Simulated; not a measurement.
## The vacancy V_N (site 1) in Si3N4 (P6_3/m) at charge +2

Wanted: the geometry of V_N (site 1) at charge +2 in Si3N4 (P6_3/m), and the states that it brings. We take a cell of 126 host atoms with 1 N taken out.

Program: an electronic-structure code. Level of theory: plane-wave PAW DFT, PBEsol; relaxation and single points of a defect supercell at fixed charge in a uniform background. Results are calculated unless marked as measured.

### 1. Starting point

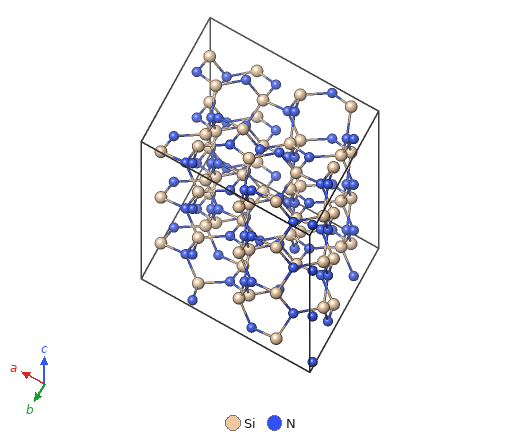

The starting structure, seen from a free direction (silicon light orange, nitrogen blue). Bonds to atoms that aren't drawn are left out. Some periodic images of atoms are drawn too.

The cell holds 125 atoms: 54 Si and 71 N. Cell: a = 13.008 Å, b = 13.008 Å, c = 8.600 Å, α = 90.0°, β = 90.0°, γ = 120.0°. It derives from Si3N4 (space group P6_3/m). Nearest the centre at fractional (0.576, 0.453, 0.583): Si100 at 1.71 Å, Si59 at 1.71 Å, Si56 at 1.71 Å, N62 at 2.74 Å, N122 at 2.77 Å, N81 at 2.77 Å, N74 at 2.77 Å, N115 at 2.77 Å. The cell carries charge +2.

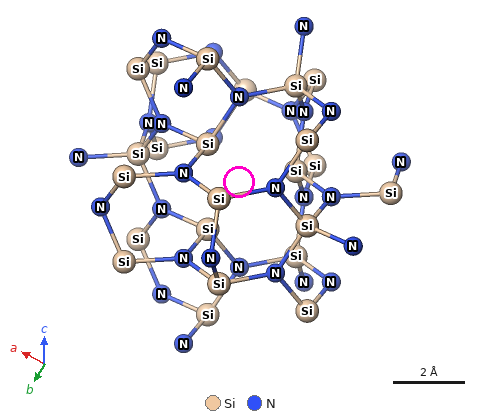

The atoms within 5 Å of the centre. A ring marks the centre wherever it is empty.

The host's dielectric constants go in as inputs: (4.29, 4.29, 4.37) for the electrons alone, (8.29, 8.29, 8.25) with the ions, from a response run on this crystal (DFPT, PBEsol) at that run's own cell.

The relaxed host is scaled by −1.5 % along all axes; the dielectric constants are those of the unstrained host.

The cell's shortest repeat is 8.6 Å.

Spin is on, and the cell's moment is fixed at 1 μB.

### 2. Relaxation, PBEsol

Each atom starts 0.05 Å or so off its site in a random direction: a symmetric start keeps its symmetry, and would miss off-centre moves and Jahn–Teller distortions. Forces are taken at one point at (¼, ¼, ¼). The cell holds 2 electrons fewer than the neutral one, with a uniform background that keeps it neutral on the whole. The electron count is odd, so at least one spin is unpaired; this run locks the moment at 1 μB.

File qp2_M1.relax/input.yaml:

```yaml
crystal:
  lattice:
    - [11.26513559, 6.50392907, 0.0]
    - [-11.26513559, 6.50392907, 0.0]
    - [0.0, 0.0, 2.86660194]
  atoms:
    - { symbol: Si, position: [0.01950046, 0.80655545, 0.75] }
    - { symbol: Si, position: [0.3528338, 0.47322211, 0.75] }
    - { symbol: Si, position: [0.68616713, 0.13988878, 0.75] }
    - { symbol: Si, position: [0.21294502, 0.01950046, 0.25] }
    - { symbol: Si, position: [0.54627835, 0.68616713, 0.25] }
    - { symbol: Si, position: [0.87961168, 0.3528338, 0.25] }
    - { symbol: Si, position: [0.13988878, 0.45372165, 0.25] }
    - { symbol: Si, position: [0.47322211, 0.12038832, 0.25] }
    - { symbol: Si, position: [0.80655545, 0.78705498, 0.25] }
    - { symbol: Si, position: [0.19344455, 0.21294502, 0.75] }
    - { symbol: Si, position: [0.52677789, 0.87961168, 0.75] }
    - { symbol: Si, position: [0.86011122, 0.54627835, 0.75] }
    - { symbol: Si, position: [0.12038832, 0.6471662, 0.75] }
    - { symbol: Si, position: [0.45372165, 0.31383287, 0.75] }
    - { symbol: Si, position: [0.78705498, 0.98049954, 0.75] }
    - { symbol: Si, position: [0.31383287, 0.86011122, 0.25] }
    - { symbol: Si, position: [0.6471662, 0.52677789, 0.25] }
    - { symbol: Si, position: [0.98049954, 0.19344455, 0.25] }
    - { symbol: "N", position: [0.0, 0.66666667, 0.75] }
    - { symbol: "N", position: [0.33333333, 0.33333333, 0.75] }
    - { symbol: "N", position: [0.66666667, 0.0, 0.75] }
    - { symbol: "N", position: [0.0, 0.33333333, 0.25] }
    - { symbol: "N", position: [0.33333333, 0.0, 0.25] }
    - { symbol: "N", position: [0.66666667, 0.66666667, 0.25] }
    - { symbol: "N", position: [0.21345843, 0.45653274, 0.75] }
    - { symbol: "N", position: [0.54679176, 0.12319941, 0.75] }
    - { symbol: "N", position: [0.8801251, 0.78986608, 0.75] }
    - { symbol: "N", position: [0.09025902, 0.8801251, 0.25] }
    - { symbol: "N", position: [0.42359235, 0.54679176, 0.25] }
    - { symbol: "N", position: [0.75692569, 0.21345843, 0.25] }
    - { symbol: "N", position: [0.12319941, 0.57640765, 0.25] }
    - { symbol: "N", position: [0.45653274, 0.24307431, 0.25] }
    - { symbol: "N", position: [0.78986608, 0.90974098, 0.25] }
    - { symbol: "N", position: [0.21013392, 0.09025902, 0.75] }
    - { symbol: "N", position: [0.54346726, 0.75692569, 0.75] }
    - { symbol: "N", position: [0.87680059, 0.42359235, 0.75] }
    - { symbol: "N", position: [0.1198749, 0.21013392, 0.25] }
    - { symbol: "N", position: [0.45320824, 0.87680059, 0.25] }
    - { symbol: "N", position: [0.78654157, 0.54346726, 0.25] }
    - { symbol: "N", position: [0.24307431, 0.78654157, 0.75] }
    - { symbol: "N", position: [0.57640765, 0.45320824, 0.75] }
    - { symbol: "N", position: [0.90974098, 0.1198749, 0.75] }
  supercell: [1, 1, 3]
  defects: [{ vacancy: 82 }]
total_charge: 2
basis:
  ecutwfc: 420
  xc_grid: 2
hamiltonian:
  xc: pbesol
  pseudopotentials: { kind: paw, paw: { folder: soft_1 }, xc_functional: pbe }
kpoints:
  mp_grid: { grid: [1, 1, 1], shift: [0.25, 0.25, 0.25] }
magnetization:
  spin_polarized: true
  initial_magnetization: 1
  spin_locking: { lock_magnetization: hard }
scf:
  occupations: { method: fixed }
  max_iter: 60
output:
  forces: true
  charged_corrections: { epsilon: [4.29, 4.29, 4.37], static_epsilon: [8.29, 8.29, 8.25] }
relax:
  f_tol: 0.02
  max_steps: 80
  random_displacement: { amplitude: 0.05, seed: 2989 }
checkpoint:
  write: "../qp2_M1.relax.run"
  compress: false
  write_wavefunctions: true
  write_every: 100000
```

Run with:

```console
$ dft run input.yaml --threads 4 --pin off --max-ram 15073MiB --backend cpu --events-out ev --progress --plain --runs-dir out
```

Numbers of over 12 decimals in the logs are rounded to 6 here.

Output:

```text
[... repeated set-up lines and file paths are left out, and long positions are rounded to six places ...]
Engine: dft, aarch64-unknown-linux-gnu
Pseudopotentials: kind: paw
Pseudopotential: Si, paw, valence charge 4, recommended cutoff 420 eV (normal), soft_1/Si.paw
Pseudopotential: N, paw, valence charge 5, recommended cutoff 420 eV (normal), soft_1/N.paw
Functional definition: PBEsol
  exchange = pbesol_x
  correlation = pbesol_c
Crystal: 125 atoms, lattice volume = 1260.175 Å³
Basis set: ecut = 420 eV, 24581 PW (Γ), exchange–correlation on 180×180×120 points (8 copies of the dense FFT grid, shifted against one another)
Bands: 410, of which v1, the nominal top of the filled ones, is band 285 counted from 1 (284 counted from 0)
Symmetry: 1 space group operations
k-points: 1
Non-local potential: Si, projectors of the file, l = 0: 2, l = 1: 2, l = 2: 1
Non-local potential: N, projectors of the file, l = 0: 2, l = 1: 2, l = 2: 1
PAW form: soft (Blöchl's): semilocal exchange-correlation on the pseudo side does not see the compensation charge
PAW frozen core: Si, regenerated for the run's functional, and the local potential with it (the file was generated under x = pbe(κ = 0.804, μ = 0.219515), c = pbe(β = 0.066725))
PAW frozen core: N, regenerated for the run's functional, and the local potential with it (the file was generated under x = pbe(κ = 0.804, μ = 0.219515), c = pbe(β = 0.066725))
PAW one-centre angular grid: Si, 110 points (default); XC on 64 Gauss nodes
PAW one-centre angular grid: N, 110 points (default); XC on 64 Gauss nodes
Initial density: superposition of atomic densities (chi_scale 0.1, normalization cell, long waves kept (reshape's long-wave potential 0.20 eV rms))
Starting moments: Σ|m| = 1 μB on 125 of 125 sites
Initial wavefunctions: pseudopotential atomic-orbital guess
Functional: x = pbesol(κ = 0.804, μ = 0.123457), c = pbesol(β = 0.046)
SCF iter   1: F=—  HF=-60700.368732 eV  |F-HF|=—  |Δ(HF+E_count)|=         —  Δρ=8.07e-2 (↑8.03e-2 ↓8.07e-2)  dr2=3.44e2  dr2_m=7.49e-2  M=1.000 μB ∫|m|=1.023 μB  β_m=0.30  ethr=3.10e-3  ⟨swp⟩=6.0  Hψ=3252  notcnv=0  defer=246
preconditioner: auto → Resta (q_TF=auto, 2.390 Å⁻¹)  ε∞=3.5  [insulator: Δε(μ)=0.592 eV  Ē_g=15.783 eV  n_scr=270 (ndim 8)  ℏωp=25.0 eV  f_vac=0.007  ε∞_Penn≈3.5]
spin=Collinear: Resta preconditioning applied to the charge; magnetization (m = ρ↑ − ρ↓) channel mixes plain (no charge-response kernel on spin).
SCF iter   2: F=—  HF=-60617.138371 eV  |F-HF|=—  |Δ(HF+E_count)|=    8.32e1  Δρ=4.12e-2 (↑4.12e-2 ↓4.03e-2)  dr2=8.48e1  dr2_m=3.89e-2  M=1.000 μB ∫|m|=1.221 μB  β_m=0.44  ethr=3.10e-3  ⟨swp⟩=3.5  Hψ=1418  notcnv=0  defer=246
SCF iter   3: F=—  HF=-60592.701542 eV  |F-HF|=—  |Δ(HF+E_count)|=    2.44e1  Δρ=1.53e-2 (↑1.49e-2 ↓1.53e-2)  dr2=6.19e0  dr2_m=2.88e-2  M=1.000 μB ∫|m|=1.114 μB  β_m=0.63  ethr=3.10e-3  ⟨swp⟩=3.0  Hψ=1159  notcnv=0  defer=246
SCF iter   4: F=—  HF=-60591.965064 eV  |F-HF|=—  |Δ(HF+E_count)|=   7.36e-1  Δρ=7.91e-3 (↑4.91e-3 ↓7.91e-3)  dr2=2.58e0  dr2_m=5.81e-2  M=1.000 μB ∫|m|=1.109 μB  β_m=0.57  ethr=1.09e-3  ⟨swp⟩=2.0  Hψ=1270  notcnv=0  defer=246
SCF iter   5: F=—  HF=-60591.633936 eV  |F-HF|=—  |Δ(HF+E_count)|=   3.31e-1  Δρ=6.65e-3 (↑1.36e-3 ↓6.65e-3)  dr2=1.56e0  dr2_m=1.12e-1  M=1.000 μB ∫|m|=1.122 μB  β_m=0.50  ethr=4.53e-4  ⟨swp⟩=2.0  Hψ=1019  notcnv=0  defer=247
SCF iter   6: F=—  HF=-60591.598159 eV  |F-HF|=—  |Δ(HF+E_count)|=   3.58e-2  Δρ=3.46e-3 (↑1.13e-3 ↓3.46e-3)  dr2=4.25e-1  dr2_m=2.61e-2  M=1.000 μB ∫|m|=1.094 μB  β_m=0.45  ethr=2.74e-4  ⟨swp⟩=2.0  Hψ=718  notcnv=0  defer=246
SCF iter   7: F=—  HF=-60591.579278 eV  |F-HF|=—  |Δ(HF+E_count)|=   1.89e-2  Δρ=2.20e-3 (↑7.26e-4 ↓2.20e-3)  dr2=1.54e-1  dr2_m=1.25e-2  M=1.000 μB ∫|m|=1.086 μB  β_m=0.66  ethr=7.48e-5  ⟨swp⟩=2.0  Hψ=582  notcnv=0  defer=246
SCF iter   8: F=—  HF=-60591.588164 eV  |F-HF|=—  |Δ(HF+E_count)|=   8.89e-3  Δρ=1.33e-3 (↑4.32e-4 ↓1.33e-3)  dr2=6.83e-2  dr2_m=3.75e-3  M=1.000 μB ∫|m|=1.083 μB  β_m=0.58  ethr=2.71e-5  ⟨swp⟩=3.0  Hψ=1018  notcnv=0  defer=247
SCF iter   9: F=—  HF=-60591.589622 eV  |F-HF|=—  |Δ(HF+E_count)|=   1.46e-3  Δρ=1.42e-3 (↑2.24e-4 ↓1.42e-3)  dr2=7.13e-2  dr2_m=5.57e-3  M=1.000 μB ∫|m|=1.087 μB  β_m=0.60  ethr=1.20e-5  ⟨swp⟩=2.0  Hψ=776  notcnv=0  defer=247
SCF iter  10: F=—  HF=-60591.588940 eV  |F-HF|=—  |Δ(HF+E_count)|=   6.82e-4  Δρ=1.52e-4 (↑1.05e-4 ↓1.52e-4)  dr2=1.07e-3  dr2_m=3.66e-5  M=1.000 μB ∫|m|=1.085 μB  β_m=0.64  ethr=1.20e-5  ⟨swp⟩=1.0  Hψ=579  notcnv=0  defer=246
SCF iter  11: F=—  HF=-60591.589187 eV  |F-HF|=—  |Δ(HF+E_count)|=   2.48e-4  Δρ=8.15e-5 (↑5.05e-5 ↓8.15e-5)  dr2=2.71e-4  dr2_m=1.13e-5  M=1.000 μB ∫|m|=1.087 μB  β_m=0.65  ethr=1.89e-7  ⟨swp⟩=2.0  Hψ=1184  notcnv=0  defer=246
SCF iter  12: F=—  HF=-60591.589414 eV  |F-HF|=—  |Δ(HF+E_count)|=   2.26e-4  Δρ=3.87e-5 (↑2.22e-5 ↓3.87e-5)  dr2=6.78e-5  dr2_m=2.15e-6  M=1.000 μB ∫|m|=1.087 μB  β_m=0.66  ethr=4.76e-8  ⟨swp⟩=2.0  Hψ=1034  notcnv=0  defer=246
SCF iter  13: F=—  HF=-60591.589470 eV  |F-HF|=—  |Δ(HF+E_count)|=   5.68e-5  Δρ=3.58e-5 (↑1.25e-5 ↓3.58e-5)  dr2=4.16e-5  dr2_m=2.64e-6  M=1.000 μB ∫|m|=1.087 μB  β_m=0.57  ethr=1.19e-8  ⟨swp⟩=2.0  Hψ=1019  notcnv=0  defer=246
SCF iter  14: F=—  HF=-60591.589477 eV  |F-HF|=—  |Δ(HF+E_count)|=   6.57e-6  Δρ=2.02e-5 (↑6.38e-6 ↓2.02e-5)  dr2=1.62e-5  dr2_m=1.14e-6  M=1.000 μB ∫|m|=1.087 μB  β_m=0.53  ethr=7.30e-9  ⟨swp⟩=2.0  Hψ=1012  notcnv=0  defer=246
SCF iter  15: F=—  HF=-60591.589478 eV  |F-HF|=—  |Δ(HF+E_count)|=   9.53e-7  Δρ=6.64e-6 (↑3.62e-6 ↓6.64e-6)  dr2=1.44e-6  dr2_m=9.67e-8  M=1.000 μB ∫|m|=1.087 μB  β_m=0.50  ethr=1.76e-9  ⟨swp⟩=3.0  Hψ=1852  notcnv=0
SCF iter  16: F=-60591.589478 eV  HF=-60591.589478 eV  |F-HF|=1.31e-9  |Δ(HF+E_count)|=   2.03e-7  Δρ=2.60e-6 (↑1.70e-6 ↓2.60e-6)  dr2=1.58e-7  dr2_m=1.87e-8  M=1.000 μB ∫|m|=1.087 μB  ethr=2.54e-10  ⟨swp⟩=2.0  Hψ=1355  notcnv=0
SCF 1 converged in 16 iterations: F = -60591.589478 eV  dr2 = 1.58e-7
  greatest PAW one-centre occupation: 0.804 electrons in one spin orbital (limit 2), on the N atom at site 21 (counted from 0), in its partial waves of l = 0
relax step   1: F+E_penalty+E_count = -60591.58947807 eV  Δ(F+E_penalty+E_count) = +0.000e0 eV  max|allowed force component| = 3.495e0 eV/Å  Δτ_max = 0.0000 Å  (16 SCF iters, dr2 threshold 1.00e-5 eV, accepted)
[... the SCF cycles and remarks between the steps are left out from here to the last step ...]
relax step   2: F+E_penalty+E_count = -60595.15294139 eV  Δ(F+E_penalty+E_count) = -3.563e0 eV  max|allowed force component| = 2.106e0 eV/Å  Δτ_max = 0.0543 Å  (10 SCF iters, dr2 threshold 1.00e-4 eV, accepted)
relax step   3: F+E_penalty+E_count = -60597.36284918 eV  Δ(F+E_penalty+E_count) = -2.210e0 eV  max|allowed force component| = 2.440e-1 eV/Å  Δτ_max = 0.0728 Å  (9 SCF iters, dr2 threshold 1.00e-4 eV, accepted)
relax step   4: F+E_penalty+E_count = -60597.37943946 eV  Δ(F+E_penalty+E_count) = -1.659e-2 eV  max|allowed force component| = 2.856e-1 eV/Å  Δτ_max = 0.0302 Å  (10 SCF iters, dr2 threshold 3.72e-6 eV, accepted)
relax step   5: F+E_penalty+E_count = -60597.38707718 eV  Δ(F+E_penalty+E_count) = -7.638e-3 eV  max|allowed force component| = 8.700e-2 eV/Å  Δτ_max = 0.0241 Å  (8 SCF iters, dr2 threshold 5.10e-6 eV, accepted)
relax step   6: F+E_penalty+E_count = -60597.38792697 eV  Δ(F+E_penalty+E_count) = -8.498e-4 eV  max|allowed force component| = 2.280e-2 eV/Å  Δτ_max = 0.0083 Å  (8 SCF iters, dr2 threshold 7.03e-7 eV, accepted)
SCF iter   1: F=—  HF=-60597.388789 eV  |F-HF|=—  |Δ(HF+E_count)|=         —  Δρ=1.30e-4 (↑1.27e-4 ↓1.30e-4)  dr2=6.40e-4  dr2_m=2.75e-6  M=1.000 μB ∫|m|=1.077 μB  β_m=0.30  ethr=1.33e-6  ⟨swp⟩=5.0  Hψ=1570  notcnv=0  defer=247
SCF iter   2: F=—  HF=-60597.388678 eV  |F-HF|=—  |Δ(HF+E_count)|=   1.12e-4  Δρ=9.34e-5 (↑9.30e-5 ↓9.34e-5)  dr2=3.24e-4  dr2_m=3.74e-7  M=1.000 μB ∫|m|=1.077 μB  β_m=0.62  ethr=1.12e-7  ⟨swp⟩=1.0  Hψ=836  notcnv=0  defer=247
SCF iter   3: F=—  HF=-60597.388627 eV  |F-HF|=—  |Δ(HF+E_count)|=   5.05e-5  Δρ=1.48e-4 (↑3.13e-5 ↓1.48e-4)  dr2=9.21e-4  dr2_m=4.79e-5  M=1.000 μB ∫|m|=1.077 μB  β_m=0.45  ethr=5.70e-8  ⟨swp⟩=2.0  Hψ=1019  notcnv=0  defer=241  recentre
SCF iter   4: F=—  HF=-60597.388574 eV  |F-HF|=—  |Δ(HF+E_count)|=   5.35e-5  Δρ=1.52e-5 (↑1.04e-5 ↓1.52e-5)  dr2=8.10e-6  dr2_m=2.70e-7  M=1.000 μB ∫|m|=1.077 μB  β_m=0.47  ethr=5.70e-8  ⟨swp⟩=2.0  Hψ=786  notcnv=0  defer=241
SCF iter   5: F=—  HF=-60597.388089 eV  |F-HF|=—  |Δ(HF+E_count)|=   4.85e-4  Δρ=1.11e-5 (↑6.12e-6 ↓1.11e-5)  dr2=4.60e-6  dr2_m=2.02e-7  M=1.000 μB ∫|m|=1.077 μB  β_m=0.46  ethr=1.42e-9  ⟨swp⟩=2.0  Hψ=1121  notcnv=0  defer=241
SCF iter   6: F=—  HF=-60597.388089 eV  |F-HF|=—  |Δ(HF+E_count)|=   2.03e-7  Δρ=3.79e-6 (↑3.33e-6 ↓3.79e-6)  dr2=4.45e-7  dr2_m=7.17e-9  M=1.000 μB ∫|m|=1.077 μB  β_m=0.53  ethr=8.09e-10  ⟨swp⟩=1.0  Hψ=579  notcnv=0  defer=241
iter 7 did not close the SCF: its close was put off for a magnetic moment that had not settled (scf_convergence_deferred on its scf_iter line)
SCF iter   7: F=-60597.388089 eV  HF=-60597.388089 eV  |F-HF|=2.91e-8  |Δ(HF+E_count)|=   5.03e-8  Δρ=1.63e-6 (↑1.20e-6 ↓1.63e-6)  dr2=9.59e-8  dr2_m=3.33e-9  M=1.000 μB ∫|m|=1.077 μB  β_m=0.51  ethr=1.76e-11  ⟨swp⟩=2.0  Hψ=2470  notcnv=0
SCF iter   8: F=-60597.388089 eV  HF=-60597.388089 eV  |F-HF|=9.39e-10  |Δ(HF+E_count)|=   7.60e-9  Δρ=5.43e-7 (↑4.99e-7 ↓5.43e-7)  dr2=1.30e-8  dr2_m=2.65e-10  M=1.000 μB ∫|m|=1.077 μB  ethr=1.68e-11  ⟨swp⟩=2.0  Hψ=2014  notcnv=0
SCF 7 converged in 8 iterations: F = -60597.388089 eV  dr2 = 1.30e-8
relax step   7: F+E_penalty+E_count = -60597.38808898 eV  Δ(F+E_penalty+E_count) = -1.620e-4 eV  max|allowed force component| = 1.030e-2 eV/Å  Δτ_max = 0.0049 Å  (8 SCF iters, accepted)
NSCF: frozen V_eff on 1 k-points
the band table was solved once a step of the walk had ended and its energy, with any forces and stress, was formed, with the checks that follow a solve (4326 applications of the Hamiltonian). They found nothing against the state; [...]
SCF converged after 8 iterations
Stability checked in part: among states of this total moment the steps that led to this state did not find it unstable. No probe was made; neither looks for a lower state of another moment (fixed_total_moment; see scf.lower_state_search)
Magnetization: 1.0000 μB (285.0000 up, 284.0000 down)
Absolute magnetization: 1.0785 μB (∫|ρ↑−ρ↓|, with the PAW one-centre terms)
Spin contamination: 0.0003 ħ² per cell (⟨S²⟩ above its minimum at these occupations)
Per-site moments (μB) at R_I (Å): [(-5.042798071705533e-5, 0.707081), (-3.720185838687862e-5, 0.705346), (-7.667909225590793e-5, 0.706029), [... 122 left out ...]
Free energy (F): -60597.388089 eV
Harris-Foulkes:  -60597.388089 eV  (|F-HF|=9.39e-10)
Internal energy: -60597.388089 eV  (E = F + TS)
E sigma→0 (E₀):  -60597.388089 eV
Fermi energy:    8.318483 (↑ 8.318483, ↓ 8.295079) eV
--- Per-component energies (eV) ---
  E_band       = 680.132690
  E_kinetic    = 11916.403688
  E_local      = -17943.920879  (includes V_loc(G=0)·N_el)
  E_nonlocal   = 3665.912177
  E_hartree    = 6357.226199
  E_xc         = -7333.990916
  E_vxc        = -8079.944538  (∫ρ·V_xc dr)
  E_paw        = -35685.959879  (= ΣΔE_a)
  E_vpaw       = -1592.835726  (= ΣTr[D̂ρ^β])
  E_aug_tail   = 0.065817  (compensation charges beyond the density's cutoff)
  E_ewald      = -21576.823590
  E_core_change = 3.699294  (= ΣΔE_core)
  E_smearing   = -0.000000  (= −TS)
  E_closure    = 0.000000  (closes the sum)
  E_deformation_potential = 33.892275  (in the stress; not in F)
  Σ components = -60597.388089   (vs F -60597.388089, Δ=0.00e0)
--- Forces (eV/Å), atoms counted from 1 ---
  atom   1  Si    -0.00141078     0.00054092    -0.00052703
  atom   2  Si     0.00218051    -0.00049429    -0.00060517
  [... 53 atoms left out ...]
  atom  56  Si     0.01030108    -0.00841283     0.00185706
  [... 2 atoms left out ...]
  atom  59  Si    -0.00375704     0.00128666     0.00117894
  [... 2 atoms left out ...]
  atom  62  N      0.00033709     0.00256863     0.00066805
  [... 3 atoms left out ...]
  atom  66  N     -0.00223108     0.00309155    -0.00178839
  [... 7 atoms left out ...]
  atom  74  N     -0.00319366     0.00066690     0.00119618
  [... 6 atoms left out ...]
  atom  81  N      0.00272102     0.00067202    -0.00186228
  [... 18 atoms left out ...]
  atom 100  Si    -0.00065884    -0.00160774    -0.00092373
  [... 6 atoms left out ...]
  atom 107  N     -0.00176845     0.00207410     0.00265475
  [... 7 atoms left out ...]
  atom 115  N     -0.00253033    -0.00058552     0.00102270
  [... 6 atoms left out ...]
  atom 122  N      0.00200980     0.00036281     0.00242549
  [... 3 atoms left out ...]
  max |Σ_I F_I| component: 5.79e-5 eV/Å
--- Charged-cell corrections in eV (Makov–Payne, q = +2.000 e, ε = [8.290, 8.290, 8.250]) ---
  F (periodic)     = -60597.388089  (uncorrected; the corrections below are reported, never added to it)
  E_corr1          = +0.886455  (monopole, q²α_M/2ε̄L, of the cell on which ε is isotropic)
  F Makov-Payne    = -60596.501634  (F + E_corr1; no measured alignment; for a localised charge, not one spread in a band: unchecked)
  no potential alignment in this run, which stands beside a crystal: run the host's input off dft write-host-input, and read the two finished runs by dft place-levels (neither reads a slab, a wire or a sheet, whose cell leaves a vacuum)
--- Band table (eV) ---
  k-point 0 ↑: bands = ["-9.6420", "-9.4697", "-9.4515", "-8.9877", [... 402 left out ...] "17.9282", "17.9460", "17.9751", "17.9859"]
  k-point 0 ↓: bands = ["-9.6300", "-9.4603", "-9.4361", "-8.9756", [... 402 left out ...] "17.9342", "17.9522", "17.9808", "17.9928"]
--- Relaxed structure (7 steps of the walk, 7 accepted, 0 SCFs on fresh bases) ---
  F+E_penalty+E_count = -60597.38808898 eV   max|allowed force component| = 1.030e-2 eV/Å
  atoms:
    - { symbol: Si, position: [0.020423, 0.807457, 0.250289] }
    - { symbol: Si, position: [0.355136, 0.474268, 0.249833] }
    [... 53 atoms left out ...]
    - { symbol: Si, position: [0.455829, 0.314790, 0.583031] }
    [... 2 atoms left out ...]
    - { symbol: Si, position: [0.642316, 0.524508, 0.419469] }
    [... 2 atoms left out ...]
    - { symbol: N, position: [0.338953, 0.338112, 0.583208] }
    [... 3 atoms left out ...]
    - { symbol: N, position: [0.664850, 0.665022, 0.420233] }
    [... 7 atoms left out ...]
    - { symbol: N, position: [0.464589, 0.247830, 0.418153] }
    [... 6 atoms left out ...]
    - { symbol: N, position: [0.780153, 0.538124, 0.419319] }
    [... 18 atoms left out ...]
    - { symbol: Si, position: [0.642369, 0.524617, 0.746547] }
    [... 6 atoms left out ...]
    - { symbol: N, position: [0.664883, 0.665100, 0.745976] }
    [... 7 atoms left out ...]
    - { symbol: N, position: [0.464613, 0.247855, 0.747944] }
    [... 6 atoms left out ...]
    - { symbol: N, position: [0.780217, 0.538218, 0.746581] }
    [... 3 atoms left out ...]
```

It took 6.6 min on 4 threads of Arm Neoverse V2, shared host; peak memory 5.3 GiB; 26 min of CPU time.

(Part 1 of 2 ends here.)

[Logs are printed without paths, hosts, clocks, repeated set-up lines and the standing remarks that a program may print on its own settings, such as how far it seeks lower states.]

[Hosts, paths, dates, database ids (printed as entryN), source tags and the programs' standing remarks are cut or masked in the printed files.]

[A defect's name tells the site on which it was built; relaxed atoms can leave that site.]

[For some hosts the program warned that the k-mesh of the response run may be too coarse for force constants and the static dielectric constant; such warnings are not shown here.]
